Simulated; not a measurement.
# LiAg with a Ag vacancy: spectral function in the small cell's zone, part 2 of 2

Wanted: the spectral function A(k,E) of LiAg with a Ag vacancy along the parent's path. Spin–orbit coupling is left out of the bands throughout.

DFT, PBEsol, plane-wave PAW, default files, scalar-relativistic.

So far. Step 2 (The host crystal): At -2.5 GPa the cell is away from the equilibrium volume of this level: left free, it would shrink.

## 4. Effective bands

The supercell folds the bands of 8 small cells together. Projecting each state on the small cell's wave vectors undoes that and gives the initial-state part of what angle-resolved photoemission maps, without matrix elements.

File input.yaml:

```yaml
crystal:
  lattice:
    - [6.336, 0.0, 0.0]
    - [0.0, 6.336, 0.0]
    - [0.0, 0.0, 6.336]
  atoms:
    - { symbol: Ag, position: [0.25, 0.25, 0.25] }
    - { symbol: Ag, position: [0.25, 0.25, 0.75] }
    - { symbol: Ag, position: [0.25, 0.75, 0.25] }
    - { symbol: Ag, position: [0.25, 0.75, 0.75] }
    - { symbol: Ag, position: [0.75, 0.25, 0.75] }
    - { symbol: Ag, position: [0.75, 0.75, 0.25] }
    - { symbol: Ag, position: [0.75, 0.75, 0.75] }
    - { symbol: Li, position: [0.0, 0.0, 0.0] }
    - { symbol: Li, position: [0.0, 0.0, 0.5] }
    - { symbol: Li, position: [0.0, 0.5, 0.0] }
    - { symbol: Li, position: [0.0, 0.5, 0.5] }
    - { symbol: Li, position: [0.5, 0.0, 0.0] }
    - { symbol: Li, position: [0.5, 0.0, 0.5] }
    - { symbol: Li, position: [0.5, 0.5, 0.0] }
    - { symbol: Li, position: [0.5, 0.5, 0.5] }
kpoints:
  mp_grid: { grid: [6, 6, 6] }
scf:
  occupations: { method: fermi_dirac, width: 0.05 }
  n_extra_bands: 17
hamiltonian:
  xc: pbesol
  pseudopotentials: { kind: paw }
output:
  forces: true
  stress: true
  dos:
    projected: true
    de: 0.05
    e_range: [-30, 12]
    method: { smearing: { sigma: 0.1, scheme: gaussian } }
  eigenstates:
    kpoints:
      - [0.0, 0.0, 0.0]
      - [0.0, 0.16666667, 0.0]
      - [0.0, 0.33333333, 0.0]
      - [0.0, 0.5, 0.0]
      - [0.0, -0.33333333, 0.0]
      - [0.0, -0.16666667, 0.0]
      # [... 31 more points ...]
      - [0.0, 0.0, 0.33333333]
      - [0.0, 0.0, 0.16666667]
    e_range: [-9.0, 4.0]
    unfold: { supercell_matrix: [[2, 0, 0], [0, 2, 0], [0, 0, 2]] }
```

On the command line:

```bash
dft run input.yaml --threads 2 --pin off --max-ram 6144MiB --backend cpu --events-out ev --progress --plain --runs-dir out
```

Numbers of over 12 decimals in the logs are rounded to 6 here.

Output:

```text
[...]
Crystal: 15 atoms, lattice volume = 254.358 Å³
Basis set: ecut = 420 eV, 4945 PW (Γ), exchange–correlation on 90×90×90 points (8 copies of the dense FFT grid, shifted against one another)
Bands: 96, of which v1, the nominal top of the filled ones, is band 79 counted from 1 (78 counted from 0)
Symmetry: 48 space group operations
[...]
k-points: 20 of 216
[...]
SCF iter   1: F=—  HF=-54281.863075 eV  |F-HF|=—  |Δ(HF+E_count)|=         —  Δρ=5.33e-3  dr2=6.96e-2  ethr=1.77e-3  ⟨swp⟩=5.7  Hψ=6320  notcnv=0  defer=38
[...]
SCF iter   8: F=-54281.839125 eV  HF=-54281.839125 eV  |F-HF|=6.18e-10  |Δ(HF+E_count)|=   2.82e-8  Δρ=1.08e-6  dr2=3.65e-9  ethr=6.37e-11  ⟨swp⟩=10.8  Hψ=8783  notcnv=0
SCF 1 converged in 8 iterations: F = -54281.839125 eV  dr2 = 3.65e-9
[...]
NSCF: frozen V_eff on 39 k-points
SCF converged after 8 iterations
Free energy (F): -54281.839125 eV
[...]
Internal energy: -54281.794430 eV  (E = F + TS)
E sigma→0 (E₀):  -54281.816777 eV
Entropy (-TS):   -0.044695 eV (-2.980 meV/atom)
Fermi energy:    8.832585 eV
[...]
--- Forces (eV/Å), atoms counted from 1 ---
  atom   1  Ag     0.00000000    -0.00000000     0.00000000
  atom   2  Ag     0.00000000     0.00000000     0.00000000
  atom   3  Ag     0.00000000     0.00000000     0.00000000
  atom   4  Ag     0.00000000     0.00000000    -0.00000000
  atom   5  Ag     0.00000000    -0.00000000    -0.00000000
  atom   6  Ag     0.00000000     0.00000000     0.00000000
  atom   7  Ag     0.00000000     0.00000000     0.00000000
  atom   8  Li    -0.02037022     0.02037022     0.02037022
  atom   9  Li    -0.02037022     0.02037022    -0.02037022
  atom  10  Li    -0.02037022    -0.02037022     0.02037022
  atom  11  Li    -0.02037022    -0.02037022    -0.02037022
  atom  12  Li     0.02037022     0.02037022     0.02037022
  atom  13  Li     0.02037022     0.02037022    -0.02037022
  atom  14  Li     0.02037022    -0.02037022     0.02037022
  atom  15  Li     0.02037022    -0.02037022    -0.02037022
  max |Σ_I F_I| component: 2.08e-17 eV/Å
--- Stress (GPa, compression-positive) ---
       -2.269716       0.000000       0.000000
        0.000000      -2.269716       0.000000
        0.000000       0.000000      -2.269716
  P = ⅓ Tr σ = -2.2697 GPa (-22.697 kbar)
--- Band table (eV; the first three rows and the last of 20) ---
  k-point 0: bands = [... 75 lower, 7.5952, 7.5952, 7.7291, 8.8692, 8.8692, 8.8692, 9.4780, 9.4780, ... 13 higher]
  k-point 1: bands = [... 75 lower, 7.7004, 7.7004, 8.3784, 8.8059, 8.8840, 8.8840, 9.1137, 9.5483, ... 13 higher]
  k-point 2: bands = [... 75 lower, 7.7425, 7.9537, 7.9537, 8.5502, 8.7711, 8.7711, 9.9062, 9.9062, ... 13 higher]
  k-point 19: bands = [... 75 lower, 5.8490, 5.8490, 5.8490, 7.7102, 12.5847, 12.5847, 12.8035, 12.8035, ... 13 higher]
```

The job ended after 47 s (2 threads of Arm Neoverse V1, shared host; peak memory 0.93 GiB; 93 s of CPU time).

This step gave:

| Item | Value |
| --- | --- |
| pressure | -2.270 GPa |
| zero of energy | Fermi level |
| share of occupied states in no projected shell | 0.0166 of the occupied states in the window |
| DOS at the Fermi level | 5.555 states/eV/cell |

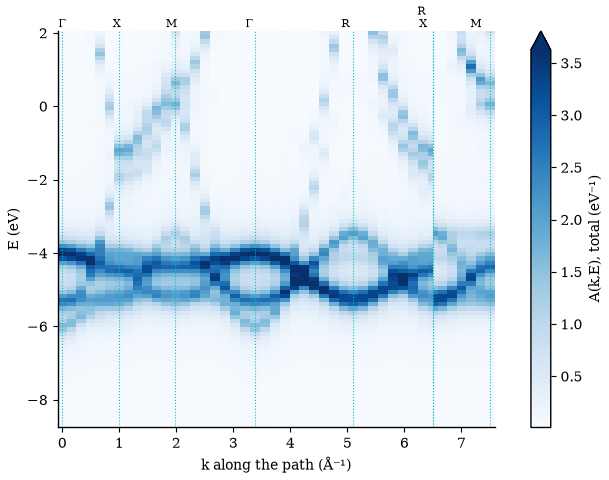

A(k,E), total over k along the path and E. Zero: Fermi level.

Peaks of A(k,E) at the labelled points: for each region the eleven nearest the zero at most, each over 6 % of that point's highest, less those above the energy where the solved bands run out; weight and spread sum the levels within three half widths or 0.3 eV, so near peaks share levels. Peaks of the spectral function:

```tsv
point	weight on	E (eV)	A (1/eV)	weight near the peak	rms spread of levels (eV)
Γ	total	-6	1.64	1.237	0.266
Γ	total	-5.3	2.688	1.803	0.141
Γ	total	-4.04	3.642	2.661	0.091
X	total	-5.18	2.187	1.778	0.19
X	total	-4.46	2.906	2.732	0.251
X	total	-1.94	1.139	0.601	0
X	total	-1.22	1.958	1.255	0.057
M	total	-5.14	2.113	1.731	0.194
M	total	-4.38	2.861	2.207	0.167
M	total	-3.48	1.186	0.596	0.038
M	total	-1.18	0.197	0.07	0.062
M	total	0.04	1.764	1	0
M	total	0.64	1.663	0.926	0
R	total	-5.28	3.247	2.67	0.116
R	total	-4.1	1.005	0.446	0.031
R	total	-3.46	2.061	1.224	0.006
```

The DOS has structure finer than the step of the table below, so its rows give means over 1 eV, whole bins alone (the curve runs from -7.72 to 6.17 eV). Peaks (eV: height): total -5.0: 58.2, -4.5: 62.4, -4.2: 57.2; Ag 4d -5.0: 53.9, -4.5: 59.7, -4.2: 55.4; Ag 5s -5.3: 2.69, -2.2: 2.35, -1.8: 2.04, -1.2: 2.55; Li 2s -5.0: 1.67, -0.8: 2.17, 0.1: 2.57, 0.9: 1.71; Li 2p* 3.2: 2.14, 4.5: 2.70, 5.1: 2.82, 6.1: 2.67.

* holds the states left over by the projection beside any projected weight of its own, shared among the starred shells. DOS against E, zero at the Fermi level; means over each step; values in states/eV/cell:

```tsv
E (eV)	total	Ag 4d	Ag 5s	Li 2s	Li 2p*	Ag 5p*
-7	0	0	0	0	0	0
-6	1.03	0.314	0.396	0.315	0.00137	0.00277
-5	41.2	37.9	1.81	1.28	0.105	0.108
-4	31.1	29.3	0.998	0.688	0.0586	0.0624
-3	3.08	0.908	1.24	0.857	0.0295	0.0386
-2	3.21	0.499	1.68	0.861	0.0809	0.0813
-1	3.62	0.326	1.59	1.26	0.228	0.210
0	4.50	0.190	1.09	1.84	0.733	0.650
1	4.76	0.129	0.676	1.29	1.42	1.25
2	4.52	0.100	0.618	0.920	1.53	1.35
3	3.61	0.0514	0.515	0.344	1.44	1.26
4	2.83	0.0321	0.537	0.271	1.06	0.928
5	4.89	0.0496	0.682	0.760	1.81	1.59
```

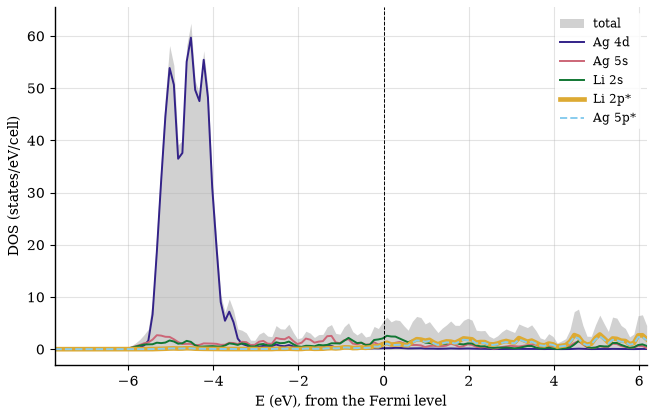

DOS, plotted against E.

This run's widths, added to any smearing of the DOS itself: Gaussian 0.1 eV, Lorentzian 0.05 eV plus 0.03 an eV of depth. Table of intensity by binding energy, zero at the Fermi level; values in % of the maximum within 13 eV:

```tsv
binding energy (eV)	21.2 eV	100 eV	150 eV	1486.7 eV	5950 eV
-1	0.151	0.161	0.156	0.148	0.168
0	1.00	1.47	1.12	0.601	1.42
1	1.63	2.62	2.16	1.32	3.25
2	1.97	2.81	2.55	1.97	3.75
3	3.45	4.17	3.90	3.37	4.82
4	59.1	59.3	59.3	59.3	59.8
5	85.6	86.2	86.0	85.7	87.0
6	3.34	3.53	3.45	3.30	3.68
7	0.836	0.851	0.846	0.836	0.867
```

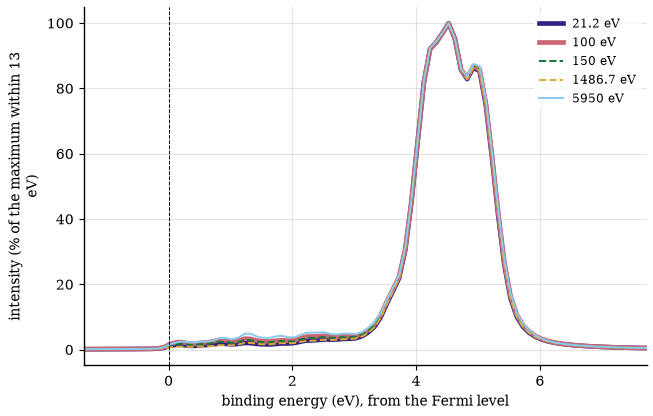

Intensity, plotted against binding energy.

Maxima picked by a test of local sharpness, so broad peaks and shoulders can be missing; peaks within 0.45 eV of a curve's cut are left out. Valence peaks, by row:

```tsv
photon energy (eV)	binding energy (eV)	height (% of the maximum within 13 eV)	main shell	its share (%)
21.2	4.95	87.19	Ag 4d	99.18
21.2	4.55	100	Ag 4d	99.36
100	4.95	87.7	Ag 4d	97.84
100	4.55	100	Ag 4d	98.6
100	2.5	4.299	Ag 4d	58.37
150	4.95	87.58	Ag 4d	98.38
150	4.55	100	Ag 4d	99
1487	4.95	87.27	Ag 4d	99.42
1487	4.55	100	Ag 4d	99.69
5950	4.95	88.41	Ag 4d	96.77
5950	4.55	100	Ag 4d	98.29
5950	2.5	5.4	Ag 5s	53.09
5950	2.25	5.264	Ag 5s	58.72
5950	1.8	4.294	Ag 5s	65.28
5950	1.3	5.063	Ag 5s	69.37
```

Shapes are the site's partial DOS without matrix elements, which overweights lines from ligand s bands. The intensity, Ag L-beta2 by emission energy less the core level's binding energy, zero at the Fermi level; read off at these points:

```tsv
emission energy less the core level's binding energy (eV)	intensity, Ag L-beta2 (% of the unpolarised maximum)
-7.0	27.3
-6.0	55.5
-5.0	94.2
-4.6	99.9
-4.0	89.5
-3.0	50.5
-2.0	26.0
-1.0	14.9
0.0	9.29
1.0	6.20
```

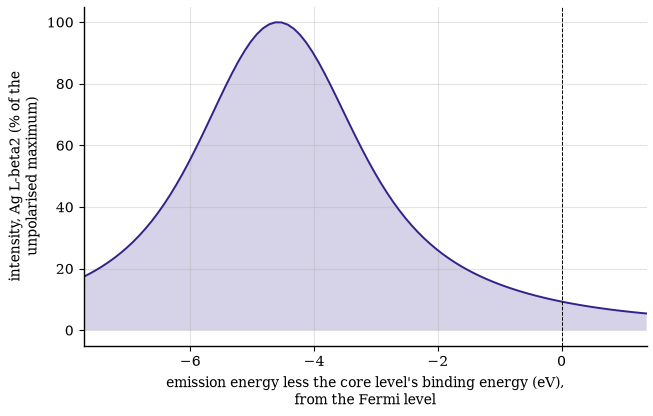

Intensity, Ag L-beta2, plotted against emission energy less the core level's binding energy.

The spectra weight each projected shell by its atomic cross section (Dirac–Hartree–Slater) and angular factor, for linear light with the analyser at 54.7° from the polarisation. Broadening, on top of any smearing of the DOS itself: a Gaussian of 0.1 eV and a Lorentzian of 0.05 eV plus 0.03 times the binding energy (full widths), Fermi edge at 300 K. Curves are cut 10 eV under the photon energy, above any shell that the free atom's threshold puts out of reach, or at the lower edge of the window: 7.8 eV at 21.2 eV, 7.8 eV at 100 eV, 7.8 eV at 150 eV, 7.8 eV at 1486.7 eV and 7.8 eV at 5950 eV. A star in tables and legends marks shells that hold the states left over by the projection (1.7 % of the filled ones), a stand-in for orbitals that the files don't project on. Dipole terms alone, which is rough above 3 keV; no background, satellites or final-state effects.

How the area divides among the shells (%):

```tsv
shell	21.2 eV	100 eV	150 eV	1486.7 eV	5950 eV
Ag 5s	0.1	3.1	2.9	1.5	8.4
Ag 4d	97.7	94.1	95.6	98.4	91.4
Li 2s	2.1	2.8	1.5	0.0	0.0
```

States with weight above 0.08 nearest the zero at Γ of the zone, within the window kept, -6.0 to 2.0 eV (levels that the program groups as degenerate share a row):

```tsv
E (eV)	weight, total
-6.01	0.87
-5.43	0.37
-5.29	1.22
-4.12	0.13
-4.09	1.33
-3.92	1.19
```

States with weight above 0.08 nearest the zero at X of the zone, within the window kept, -6.0 to 2.0 eV (levels that the program groups as degenerate share a row):

```tsv
E (eV)	weight, total
-5.07	0.25
-4.72	0.12
-4.50	0.99
-4.41	0.55
-4.12	0.13
-4.09	0.34
-3.92	0.60
-1.94	0.60
-1.24	0.95
-1.10	0.31
```

States with weight above 0.08 nearest the zero at M of the zone, within the window kept, -6.0 to 2.0 eV (levels that the program groups as degenerate share a row):

```tsv
E (eV)	weight, total
-5.07	0.40
-4.72	0.18
-4.41	0.45
-4.37	0.99
-4.12	0.35
-4.09	0.21
-3.49	0.33
-3.47	0.26
0.04	1.00
0.65	0.93
```

States with weight above 0.08 nearest the zero at R of the zone, within the window kept, -6.0 to 2.0 eV (levels that the program groups as degenerate share a row):

```tsv
E (eV)	weight, total
-5.37	1.34
-5.14	1.32
-4.12	0.43
-3.47	1.22
```

The largest force component on a free atom is 0.020 eV/Å, so the atoms are at rest for these settings too. At the Fermi level the DOS is 5.56 states/eV a cell.

## 5. Another try

In this try the input is made faulty on purpose, to show what that does.

This step: DFT, PBEsol, plane-wave PAW, default files, scalar-relativistic; changed: hamiltonian.hubbard = {"sites": [{"species": "Li", "l": "f", "u_eff": 30.0}]}, scf.max_iter = 80.

input.yaml, the sections that differ from step 4:

```yaml
scf:
  occupations: { method: fermi_dirac, width: 0.05 }
  n_extra_bands: 17
  max_iter: 80
hamiltonian:
  xc: pbesol
  pseudopotentials: { kind: paw }
  hubbard: { sites: [{ species: Li, l: f, u_eff: 30.0 }] }
output:
  forces: true
  stress: true
  eigenstates:
    kpoints:
      - [0.0, 0.0, 0.0]
      - [0.0, 0.5, 0.0]
      - [0.5, 0.0, 0.0]
      - [-0.25, -0.25, 0.0]
      - [0.5, 0.5, 0.0]
      - [0.25, 0.25, 0.0]
      - [0.25, 0.25, 0.25]
      - [0.5, 0.5, 0.5]
      - [-0.25, -0.25, -0.25]
      - [-0.25, 0.0, -0.25]
      - [0.5, 0.0, 0.5]
      - [0.25, 0.0, 0.25]
      - [0.0, 0.0, 0.5]
    e_range: [-9.0, 4.0]
    unfold: { supercell_matrix: [[2, 0, 0], [0, 2, 0], [0, 0, 2]] }
# crystal, kpoints: as in step 4
```

Output:

```text
Error: inconsistent input (hamiltonian.hubbard.sites[].l, hamiltonian.hubbard.sites[].shell): the file of Li doesn't list 4f, and it can't be added: PBE doesn't bind the shell 4f of the free atom, whose level lies at +0.99 eV. Type an atom or ion with it (hamiltonian.pseudopotentials.projection_atoms), take another file or name another shell
```

Run time: 0.15 s. Hardware: 2 threads; peak memory 0.082 GiB.

The input was rejected at the start.

The program's message: “Error: inconsistent input (hamiltonian.hubbard.sites[].l, hamiltonian.hubbard.sites[].shell): the file of Li doesn't list 4f, and it can't be added: PBE doesn't bind the shell 4f of the free atom, who …”

The change that led to it: hamiltonian.hubbard.

## 6. What came out

```
least gap of the main run, on its meshes and path                                                       : under 0.05 eV or none
weight of the stored levels near the edges (6 eV each way at most) held by levels of under half a state : 48 %, in 15.7 levels a point
strongest listed peak within 13 eV of the zero, at 1486.7 eV                                            : 4.5 eV binding, mostly Ag 4d
strongest listed peak within 13 eV of the zero, at 21.2 eV                                              : 4.5 eV binding, mostly Ag 4d
Ag 4d centre of the filled part                                                                         : -4.53 eV (9.9 states an atom)
```

In LiAg with a Ag vacancy, 27 % of the unfolded weight of the stored levels near the edges (6 eV each way at most) lies in levels of weight 0.8 or more, which follow one band of the small cell, and 48 % in levels under 0.5; close or degenerate levels can share a band's weight without a visible splitting, and the cell has no clear gap on its mesh. Semilocal functionals put filled localised shells such as Ag 4d too near the top of the filled states. Spin–orbit coupling is left out, which matters for the heavy atoms here. Point labels of the unfolded spectra are those of the small cell's ideal zone; band tables of other cells use their own zones, and a strained cell shifts the points a little. One cell of 15 atoms and one direction of each star were sampled; over many such cells the split levels would merge into broadened bands.

[Logs are printed without paths, hosts, clocks, repeated set-up lines and the standing remarks that a program may print on its own settings, such as how far it seeks lower states.]

[Hosts, paths, dates, database ids (printed as entryN), source tags and the programs' standing remarks are cut or masked in the printed files.]

[Maps of the electrostatic potential energy from the program leave out the sawtooth potential of an applied field or a dipole correction, so their vacuum need not be flat; work functions include it.]
